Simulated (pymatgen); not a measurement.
# CaZn: X-ray and neutron lines compared

CaZn (space group P6̄m2, No. 187), a = 3.918 Å and c = 4.331 Å (computed by DFT). Both patterns were computed from this one structure by kinematic theory, for Cu Kα₁ radiation (1.5406 Å) and neutrons of 2.41 Å (nuclear scattering alone). The axis Q = 4π sin θ/λ doesn’t depend on the wavelength, so lines of the same planes stand at the same place.

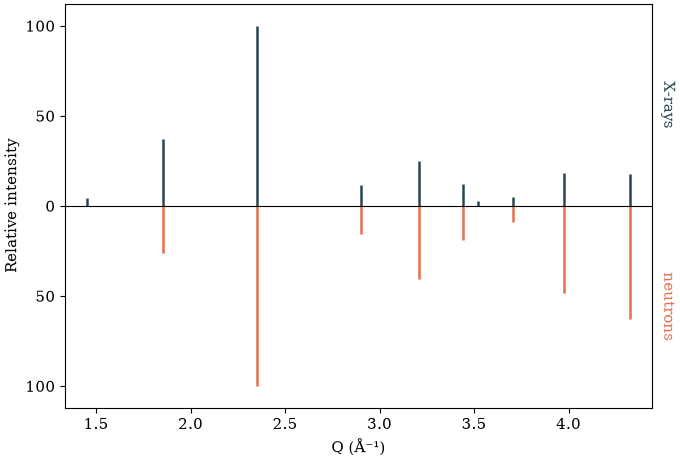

(101), at d = 2.671 Å, is the strongest line with both in the range shown. (112) goes from 18 % with X-rays to 63 % with neutrons. X-rays scatter from electrons, so Zn with 30 of them outweighs Ca with 20, and the atoms' scattering falls off towards high Q. Neutrons scatter from nuclei, without such a fall-off, and with scattering lengths that have nothing to do with the number of electrons: 5.7 fm for Zn and 4.7 fm for Ca. Both patterns are scaled to their strongest line in the range shown; lines under about 2 % are missing. The run says nothing on whether this crystal structure is the stable one.

What the underlying runs cost (pymatgen, CaZn), all on 1 thread of Arm Neoverse V1, shared host:

| run | wall time |
| --- | --- |
| X-ray powder pattern | 1.5 s |
| neutron powder pattern | 1.5 s |
